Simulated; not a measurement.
# The substitutional impurity Sb_B in BP (F-43m) at charge +2

Aim: the structure, spin and electronic states of Sb_B in BP (F-43m) with charge +2. The model is a cell of 54 host atoms with 1 B taken out and 1 Sb put in.

Method: plane-wave PAW DFT, r2SCAN; relaxation and single points of a defect supercell at fixed charge in a uniform background.

## Step 1: Starting point

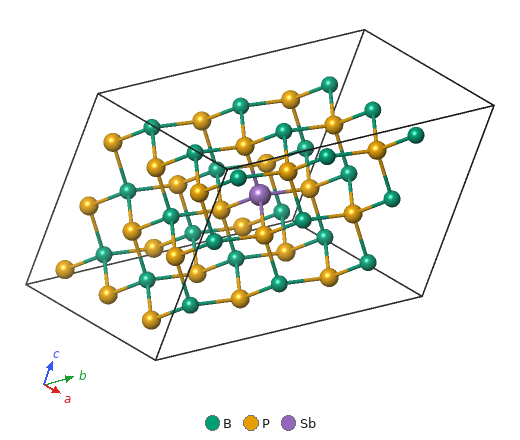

The starting structure, seen slightly off an axis (boron teal, phosphorus orange, antimony purple).

The cell holds 54 atoms: 26 B, 27 P and 1 Sb. Its edges and angles: a = 9.623 Å, b = 9.623 Å, c = 9.623 Å, α = 60.0°, β = 60.0°, γ = 60.0°. It derives from BP (space group F-43m). Nearest the centre at fractional (0.667, 0.333, 0.667): Sb47 at 0.00 Å, P22 at 1.96 Å, P40 at 1.96 Å, P24 at 1.96 Å, P28 at 1.96 Å, B41 at 3.21 Å, B35 at 3.21 Å, B29 at 3.21 Å. The cell carries charge +2.

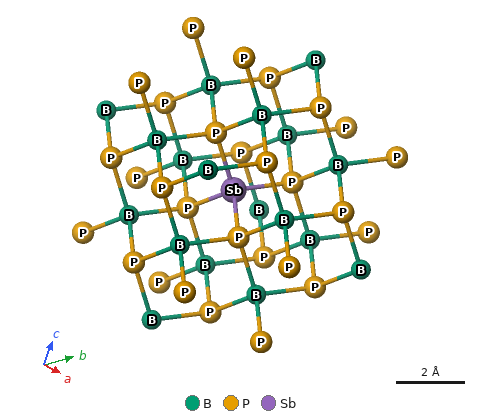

The atoms within 5 Å of the centre.

Structure file:

```xyz
54
Lattice="0.0000 6.8046 6.8046 6.8046 0.0000 6.8046 6.8046 6.8046 0.0000" Properties=species:S:1:pos:R:3 pbc="T T T"
B     0.0000    0.0000    0.0000
P     3.4023    3.4023    3.4023
B     2.2682    2.2682    0.0000
P     5.6705    5.6705    3.4023
B     4.5364    4.5364    0.0000
P     7.9386    7.9386    3.4023
B     2.2682    0.0000    2.2682
P     5.6705    3.4023    5.6705
B     4.5364    2.2682    2.2682
P     7.9386    5.6705    5.6705
B     6.8046    4.5364    2.2682
P    10.2068    7.9386    5.6705
B     4.5364    0.0000    4.5364
P     7.9386    3.4023    7.9386
B     6.8046    2.2682    4.5364
P    10.2068    5.6705    7.9386
B     9.0727    4.5364    4.5364
P    12.4750    7.9386    7.9386
B     0.0000    2.2682    2.2682
P     3.4023    5.6705    5.6705
B     2.2682    4.5364    2.2682
P     5.6705    7.9386    5.6705
B     4.5364    6.8046    2.2682
P     7.9386   10.2068    5.6705
B     2.2682    2.2682    4.5364
P     5.6705    5.6705    7.9386
B     4.5364    4.5364    4.5364
P     7.9386    7.9386    7.9386
B     6.8046    6.8046    4.5364
P    10.2068   10.2068    7.9386
B     4.5364    2.2682    6.8046
P     7.9386    5.6705   10.2068
B     6.8046    4.5364    6.8046
P    10.2068    7.9386   10.2068
B     9.0727    6.8046    6.8046
P    12.4750   10.2068   10.2068
B     0.0000    4.5364    4.5364
P     3.4023    7.9386    7.9386
B     2.2682    6.8046    4.5364
P     5.6705   10.2068    7.9386
B     4.5364    9.0727    4.5364
P     7.9386   12.4750    7.9386
B     2.2682    4.5364    6.8046
P     5.6705    7.9386   10.2068
B     4.5364    6.8046    6.8046
P     7.9386   10.2068   10.2068
Sb    6.8046    9.0727    6.8046
P    10.2068   12.4750   10.2068
B     4.5364    4.5364    9.0727
P     7.9386    7.9386   12.4750
B     6.8046    6.8046    9.0727
P    10.2068   10.2068   12.4750
B     9.0727    9.0727    9.0727
P    12.4750   12.4750   12.4750
```

The host's dielectric constants go in as inputs: 9.31 for the electrons alone, 9.42 with the ions, computed on the host (DFPT, PBEsol, on the r2SCAN cell), and a cell off the functional's own equilibrium shifts the ionic part.

The cell's shortest repeat is 9.6 Å.

## Step 2: Relaxation, r2SCAN

Each atom starts 0.05 Å or so off its site in a random direction: a symmetric start keeps its symmetry, and would miss off-centre moves and Jahn–Teller distortions. Forces are taken on a 2×2×2 shifted mesh. The cell holds 2 electrons fewer than the neutral one, with a uniform background that keeps it neutral on the whole.

qp2.relax/input.yaml reads:

```yaml
crystal:
  lattice:
    - [0.0, 2.26818541, 2.26818541]
    - [2.26818541, 0.0, 2.26818541]
    - [2.26818541, 2.26818541, 0.0]
  atoms:
    - { symbol: B, position: [0.0, 0.0, 0.0] }
    - { symbol: P, position: [0.75, 0.75, 0.75] }
  supercell: [3, 3, 3]
  defects: [{ substitution: { at: 46, symbol: Sb } }]
total_charge: 2
basis:
  ecutwfc: 500
  xc_grid: 2
hamiltonian:
  xc: r2scan
  pseudopotentials: { kind: paw, paw: { folder: soft_1 } }
kpoints:
  mp_grid: { grid: [2, 2, 2], shift: [0.5, 0.5, 0.5] }
scf:
  occupations: { method: fixed }
  max_iter: 100
output:
  forces: true
  charged_corrections: { epsilon: 9.31, static_epsilon: 9.42 }
relax:
  f_tol: 0.02
  max_steps: 80
  random_displacement: { amplitude: 0.05, seed: 2412 }
checkpoint:
  write: "../qp2.relax.run"
  compress: false
  write_wavefunctions: true
  write_every: 100000
```

Run with:

```bash
dft run input.yaml --threads 4 --pin off --max-ram 7536MiB --backend cpu --events-out ev --progress --plain --runs-dir out
```

Numbers of over 12 decimals in the logs are rounded to 6 here.

Output:

```text
[... repeated set-up lines and file paths are left out, and long positions are rounded to six places ...]
Engine: dft, x86_64-unknown-linux-gnu
Pseudopotentials: kind: paw
Pseudopotential: B, paw, valence charge 3, recommended cutoff 500 eV (meta_gga), soft_1/B.paw
Pseudopotential: P, paw, valence charge 5, recommended cutoff 500 eV (meta_gga), soft_1/P.paw
Pseudopotential: Sb, paw, valence charge 15, recommended cutoff 500 eV (meta_gga), soft_1/Sb.paw
Functional definition: r2SCAN
  parameter k0 = 0.174
  parameter k1 = 0.065
  parameter a1 = 4.9479
  exchange = r2scan_x(k0 = k0, k1 = k1, a1 = a1)
  correlation = r2scan_c
Crystal: 54 atoms, lattice volume = 630.129 Å³
Basis set: ecut = 500 eV, 16049 PW (Γ), exchange–correlation on 144×144×144 points (8 copies of the dense FFT grid, shifted against one another)
Bands: 167, of which v1, the nominal top of the filled ones, is band 113 counted from 1 (112 counted from 0)
Symmetry: 1 space group operations
k-points: 4 of 8 (time reversal used)
Non-local potential: B, projectors of the file, l = 0: 2, l = 1: 2, l = 2: 1
Non-local potential: P, projectors of the file, l = 0: 2, l = 1: 2, l = 2: 1
Non-local potential: Sb, projectors of the file, l = 0: 2, l = 1: 2, l = 2: 2, l = 3: 1
PAW form: soft (Blöchl's): semilocal exchange-correlation on the pseudo side does not see the compensation charge
PAW frozen core: B, regenerated for the run's functional (the file was generated under x = pbe(κ = 0.804, μ = 0.219515), c = pbe(β = 0.066725))
PAW frozen core: P, regenerated for the run's functional (the file was generated under x = pbe(κ = 0.804, μ = 0.219515), c = pbe(β = 0.066725))
PAW frozen core: Sb, regenerated for the run's functional (the file was generated under x = pbe(κ = 0.804, μ = 0.219515), c = pbe(β = 0.066725))
PAW one-centre angular grid: B, 302 points (default); XC on 223 of its mesh's 2233 points in the sphere
PAW one-centre angular grid: P, 302 points (default); XC on 160 Gauss nodes
PAW one-centre angular grid: Sb, 590 points (default); XC on 160 Gauss nodes
Initial density: superposition of atomic densities (chi_scale 0.1, normalization cell, long waves kept (reshape's long-wave potential 0.02 eV rms))
Initial wavefunctions: pseudopotential atomic-orbital guess
Functional: x = r2scan, c = r2scan; τ floored in thin density (d = 2e-4 eV/Å³)
SCF iter   1: F=—  HF=-31106.548937 eV  |F-HF|=—  |Δ(HF+E_count)|=         —  Δρ=8.70e-2  dr2=5.17e1  dr2_τ=5.58e0  ethr=3.10e-3  ⟨swp⟩=7.8  Hψ=2806  notcnv=0  defer=203
preconditioner: auto → Resta (q_TF=auto, 2.300 Å⁻¹)  ε∞=4.4  [insulator: Δε(μ)=1.999 eV  Ē_g=11.733 eV  n_scr=136 (ndim 8)  ℏωp=21.7 eV  f_vac=0.000  ε∞_Penn≈4.4]
SCF iter   2: F=—  HF=-31096.998535 eV  |F-HF|=—  |Δ(HF+E_count)|=    9.55e0  Δρ=4.37e-2  dr2=1.16e1  dr2_τ=2.47e-1  ethr=3.10e-3  ⟨swp⟩=3.0  Hψ=1169  notcnv=0  defer=204
SCF iter   3: F=—  HF=-31095.913976 eV  |F-HF|=—  |Δ(HF+E_count)|=    1.08e0  Δρ=8.40e-3  dr2=4.94e-1  dr2_τ=1.89e-2  ethr=3.10e-3  ⟨swp⟩=3.2  Hψ=954  notcnv=0  defer=203
SCF iter   4: F=—  HF=-31095.936218 eV  |F-HF|=—  |Δ(HF+E_count)|=   2.22e-2  Δρ=1.51e-3  dr2=1.08e-2  dr2_τ=6.99e-4  ethr=2.19e-4  ⟨swp⟩=4.0  Hψ=929  notcnv=0  defer=208
SCF iter   5: F=—  HF=-31095.941093 eV  |F-HF|=—  |Δ(HF+E_count)|=   4.88e-3  Δρ=3.41e-4  dr2=9.57e-4  dr2_τ=4.20e-5  ethr=4.76e-6  ⟨swp⟩=4.0  Hψ=957  notcnv=0  defer=208
SCF iter   6: F=—  HF=-31095.940797 eV  |F-HF|=—  |Δ(HF+E_count)|=   2.96e-4  Δρ=6.29e-5  dr2=1.84e-5  dr2_τ=1.10e-6  ethr=4.23e-7  ⟨swp⟩=2.0  Hψ=1128  notcnv=0  defer=208
SCF iter   7: F=-31095.940802 eV  HF=-31095.940802 eV  |F-HF|=3.40e-7  |Δ(HF+E_count)|=   5.33e-6  Δρ=1.33e-5  dr2=1.05e-6  dr2_τ=9.16e-8  ethr=4.42e-9  ⟨swp⟩=6.0  Hψ=2497  notcnv=0
SCF 1 converged in 7 iterations: F = -31095.940802 eV  dr2 = 1.05e-6
  greatest PAW one-centre occupation: 0.995 electrons in one spin orbital (limit 2), on the Sb atom at site 46 (counted from 0), in its partial waves of l = 2
relax step   1: F+E_penalty+E_count = -31095.94080156 eV  Δ(F+E_penalty+E_count) = +0.000e0 eV  max|allowed force component| = 1.323e1 eV/Å  Δτ_max = 0.0000 Å  (7 SCF iters, dr2 threshold 1.00e-5 eV, accepted)
[... the SCF cycles and remarks between the steps are left out from here to the last step ...]
relax step   2: F+E_penalty+E_count = -31104.78783242 eV  Δ(F+E_penalty+E_count) = -8.847e0 eV  max|allowed force component| = 4.741e0 eV/Å  Δτ_max = 0.1993 Å  (5 SCF iters, dr2 threshold 1.00e-4 eV, accepted)
relax step   3: F+E_penalty+E_count = -31108.00763331 eV  Δ(F+E_penalty+E_count) = -3.220e0 eV  max|allowed force component| = 4.222e-1 eV/Å  Δτ_max = 0.2000 Å  (5 SCF iters, dr2 threshold 1.00e-4 eV, accepted)
relax step   4: F+E_penalty+E_count = -31108.07476363 eV  Δ(F+E_penalty+E_count) = -6.713e-2 eV  max|allowed force component| = 2.080e-1 eV/Å  Δτ_max = 0.0471 Å  (5 SCF iters, dr2 threshold 1.11e-5 eV, accepted)
relax step   5: F+E_penalty+E_count = -31108.08789250 eV  Δ(F+E_penalty+E_count) = -1.313e-2 eV  max|allowed force component| = 3.538e-2 eV/Å  Δτ_max = 0.0339 Å  (5 SCF iters, dr2 threshold 2.70e-6 eV, accepted)
SCF iter   1: F=—  HF=-31108.088357 eV  |F-HF|=—  |Δ(HF+E_count)|=         —  Δρ=3.55e-4  dr2=6.64e-4  dr2_τ=4.22e-4  ethr=2.12e-6  ⟨swp⟩=6.8  Hψ=1684  notcnv=0  defer=208
SCF iter   2: F=—  HF=-31108.088576 eV  |F-HF|=—  |Δ(HF+E_count)|=   2.20e-4  Δρ=1.89e-4  dr2=1.46e-4  dr2_τ=1.51e-6  ethr=2.94e-7  ⟨swp⟩=2.5  Hψ=1129  notcnv=0  defer=207
SCF iter   3: F=—  HF=-31108.088584 eV  |F-HF|=—  |Δ(HF+E_count)|=   8.22e-6  Δρ=3.30e-5  dr2=4.04e-6  dr2_τ=1.37e-7  ethr=6.45e-8  ⟨swp⟩=2.0  Hψ=940  notcnv=0  defer=207
SCF iter   4: F=—  HF=-31108.088376 eV  |F-HF|=—  |Δ(HF+E_count)|=   2.08e-4  Δρ=6.58e-6  dr2=1.91e-7  dr2_τ=7.26e-9  ethr=1.79e-9  ⟨swp⟩=2.0  Hψ=932  notcnv=0  defer=203
SCF iter   5: F=-31108.088376 eV  HF=-31108.088376 eV  |F-HF|=2.23e-9  |Δ(HF+E_count)|=   8.10e-8  Δρ=1.33e-6  dr2=1.15e-8  dr2_τ=7.16e-10  ethr=4.42e-11  ⟨swp⟩=5.0  Hψ=2207  notcnv=0
SCF 6 converged in 5 iterations: F = -31108.088376 eV  dr2 = 1.15e-8
relax step   6: F+E_penalty+E_count = -31108.08837636 eV  Δ(F+E_penalty+E_count) = -4.839e-4 eV  max|allowed force component| = 1.505e-2 eV/Å  Δτ_max = 0.0065 Å  (5 SCF iters, accepted)
NSCF: frozen V_eff on 4 k-points
the band table was solved once a step of the walk had ended and its energy, with any forces and stress, was formed, with the checks that follow a solve (4048 applications of the Hamiltonian). They found nothing against the state; [...]
iter 1 solved again at ethr=5.08e-12 eV; its pass at ethr=3.10e-3 eV (dr2=1.15e-8 eV) is discarded
SCF iter   1: F=—  HF=-31108.088376 eV  |F-HF|=—  |Δ(HF+E_count)|=         —  Δρ=1.33e-6  dr2=1.15e-8  dr2_τ=7.16e-10  ethr=5.08e-12  ⟨swp⟩=1.0  Hψ=1868  notcnv=0
SCF iter   2: F=-31108.088376 eV  HF=-31108.088376 eV  |F-HF|=2.18e-9  |Δ(HF+E_count)|=   3.71e-9  Δρ=7.94e-7  dr2=3.08e-9  dr2_τ=5.92e-11  ethr=5.08e-12  ⟨swp⟩=3.0  Hψ=1460  notcnv=0
SCF 7 converged in 2 iterations: F = -31108.088376 eV  dr2 = 3.08e-9
NSCF: frozen V_eff on 4 k-points
the band table was solved once a step of the walk had ended and its energy, with any forces and stress, was formed, with the checks that follow a solve (2491 applications of the Hamiltonian). They found nothing against the state; [...]
SCF converged after 2 iterations
Free energy (F): -31108.088376 eV
Harris-Foulkes:  -31108.088376 eV  (|F-HF|=2.18e-9)
Internal energy: -31108.088376 eV  (E = F + TS)
E sigma→0 (E₀):  -31108.088376 eV
Fermi energy:    9.506055 eV
--- Per-component energies (eV) ---
  E_band       = 391.538033
  E_kinetic    = 3371.990757
  E_local      = -3522.567890  (includes V_loc(G=0)·N_el)
  E_nonlocal   = 1432.939187
  E_hartree    = 1301.988411
  E_xc         = -2789.240543
  E_vxc        = -2981.882359  (∫ρ·V_xc dr)
  E_paw        = -21922.748935  (= ΣΔE_a)
  E_vpaw       = -648.920414  (= ΣTr[D̂ρ^β])
  E_aug_tail   = 0.000052  (compensation charges beyond the density's cutoff)
  E_vtau       = 136.001869  (kinetic-family band-sum trace: ∫τ·v_τ [+ j·A + Jᵃ·Aᵃ] dr)
  E_ewald      = -8978.023233
  E_core_change = -2.426181  (= ΣΔE_core)
  E_smearing   = -0.000000  (= −TS)
  E_closure    = 0.000000  (closes the sum)
  E_deformation_potential = 33.501013  (in the stress; not in F)
  Σ components = -31108.088376   (vs F -31108.088376, Δ=0.00e0)
--- Forces (eV/Å), atoms counted from 1 ---
  atom   1  B     -0.00086131    -0.00023377    -0.00023710
  atom   2  P      0.00279343    -0.01503866    -0.00516857
  [... 19 atoms left out ...]
  atom  22  P     -0.01151025     0.00056886     0.00017118
  [... 1 atom left out ...]
  atom  24  P     -0.00364007     0.00888457     0.00309183
  atom  25  B      0.00658080     0.00948304    -0.00578755
  [... 2 atoms left out ...]
  atom  28  P     -0.00176608     0.00254128     0.00867479
  atom  29  B     -0.00589469    -0.00722101    -0.00560649
  [... 5 atoms left out ...]
  atom  35  B      0.00411348    -0.00400451     0.00740044
  [... 4 atoms left out ...]
  atom  40  P      0.01087840    -0.00915653    -0.00895521
  atom  41  B      0.00704342     0.00308741     0.00686401
  [... 3 atoms left out ...]
  atom  45  B      0.00645282     0.00569264     0.00129585
  [... 1 atom left out ...]
  atom  47  Sb    -0.00346506     0.00100289     0.00134431
  [... 7 atoms left out ...]
  max |Σ_I F_I| component: 1.18e-3 eV/Å
--- Charged-cell corrections in eV (Makov–Payne, q = +2.000 e, ε = 9.420) ---
  F (periodic)     = -31108.088376  (uncorrected; the corrections below are reported, never added to it)
  E_corr1          = +1.029977  (monopole, q²α_M/2εL)
  F Makov-Payne    = -31107.058400  (F + E_corr1; no measured alignment; for a localised charge, not one spread in a band: unchecked)
  no potential alignment in this run, which stands beside a crystal: run the host's input off dft write-host-input, and read the two finished runs by dft place-levels (neither reads a slab, a wire or a sheet, whose cell leaves a vacuum)
--- Band table (eV) ---
  k-point 0: bands = ["-21.0447", "-21.0420", "-21.0417", "-20.9627", [... 159 left out ...] "15.7308", "16.1321", "16.1766", "16.1771"]
  k-point 1: bands = ["-21.0447", "-21.0420", "-21.0417", "-20.9627", [... 159 left out ...] "16.0443", "16.0981", "16.1810", "16.1825"]
  [... further k-points left out ...]
--- Relaxed structure (6 steps of the walk, 6 accepted, 0 SCFs on fresh bases) ---
  F+E_penalty+E_count = -31108.08837636 eV   max|allowed force component| = 1.505e-2 eV/Å
  atoms:
    - { symbol: B, position: [0.000358, -0.000197, 0.000605] }
    - { symbol: P, position: [0.249600, 0.250450, 0.249730] }
    [... 19 atoms left out ...]
    - { symbol: P, position: [0.567936, 0.235232, 0.568273] }
    [... 1 atom left out ...]
    - { symbol: P, position: [0.568509, 0.235847, 0.960718] }
    - { symbol: B, position: [0.326434, 0.334873, 0.004405] }
    [... 2 atoms left out ...]
    - { symbol: P, position: [0.568527, 0.627655, 0.568896] }
    - { symbol: B, position: [0.326228, 0.334857, 0.667913] }
    [... 5 atoms left out ...]
    - { symbol: B, position: [0.326436, 0.671367, 0.667920] }
    [... 4 atoms left out ...]
    - { symbol: P, position: [0.960699, 0.235731, 0.568769] }
    - { symbol: B, position: [0.667590, -0.006585, 0.667849] }
    [... 3 atoms left out ...]
    - { symbol: B, position: [0.667601, 0.334813, 0.326458] }
    [... 1 atom left out ...]
    - { symbol: Sb, position: [0.666280, 0.333275, 0.666339] }
    [... 7 atoms left out ...]
```

The job ended after 91 s (4 threads of Intel Xeon Platinum 8488C (Sapphire Rapids), shared host; peak memory 3.1 GiB; 5.8 min of CPU time).

The steps of the relaxation:

```tsv
step	energy less that of the first step (eV)	largest force component (eV/Å)
1	0.0000	13.2347
2	-8.8470	4.7412
3	-12.0668	0.4222
4	-12.1340	0.2080
5	-12.1471	0.0354
6	-12.1476	0.0150
```

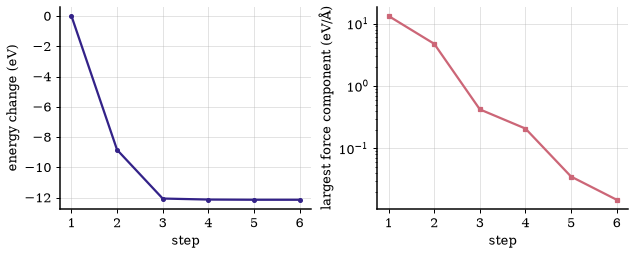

Energy and largest force along the relaxation.

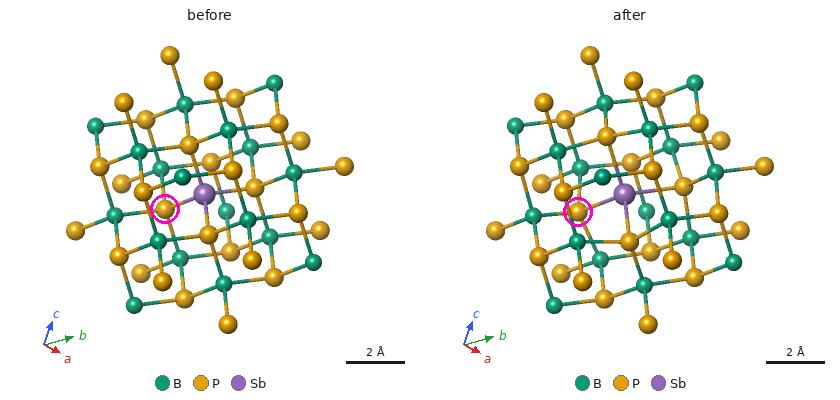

Before and after: the atoms that start within 5 Å of the centre. P22, which moves most, is ringed if it is among them.

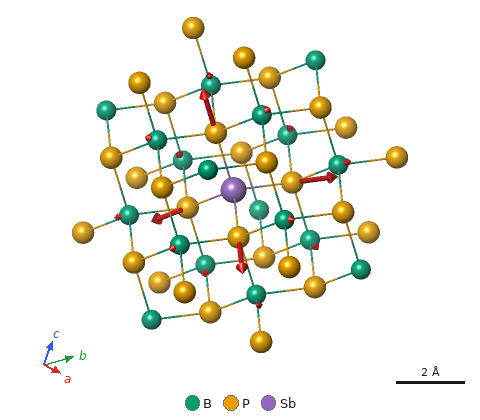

Displacements in the relaxation from the typed sites near the centre, exaggerated, the mean shift taken out; the longest in the cell stands for 0.36 Å.

The atoms that moved most (Å, from the sites as typed, ahead of the random displacement, the mean shift of all atoms taken out):

```tsv
atom	dx	dy	dz	length
P22	-0.205	-0.206	-0.206	0.356
P40	-0.198	0.202	0.202	0.348
P24	0.201	0.200	-0.198	0.346
P28	0.201	-0.198	0.200	0.346
B41	-0.039	0.016	-0.039	0.057
B45	-0.039	-0.039	0.016	0.057
B29	0.017	-0.038	-0.039	0.057
B11	0.019	0.038	0.038	0.057
```

The largest force component ends at 0.0150 eV/Å, within the tolerance of 0.02 eV/Å. The energy fell by 12.15 eV, counted from the randomly displaced start.

Neighbours of Sb47 at the end:

```tsv
atom	distance (Å)
P24	2.313
P28	2.313
P40	2.313
P22	2.314
B41	3.257
B45	3.257
B29	3.257
B5	3.260
B9	3.260
B37	3.261
B51	3.261
B25	3.262
B35	3.262
B11	3.267
B43	3.267
B53	3.267
```

(Part 1 of 2 ends here.)

[Logs are printed without paths, hosts, clocks, repeated set-up lines and the standing remarks that a program may print on its own settings, such as how far it seeks lower states.]

[Hosts, paths, dates, database ids (printed as entryN), source tags and the programs' standing remarks are cut or masked in the printed files.]

[A defect's name tells the site on which it was built; relaxed atoms can leave that site.]

[For some hosts the program warned that the k-mesh of the response run may be too coarse for force constants and the static dielectric constant; such warnings are not shown here.]
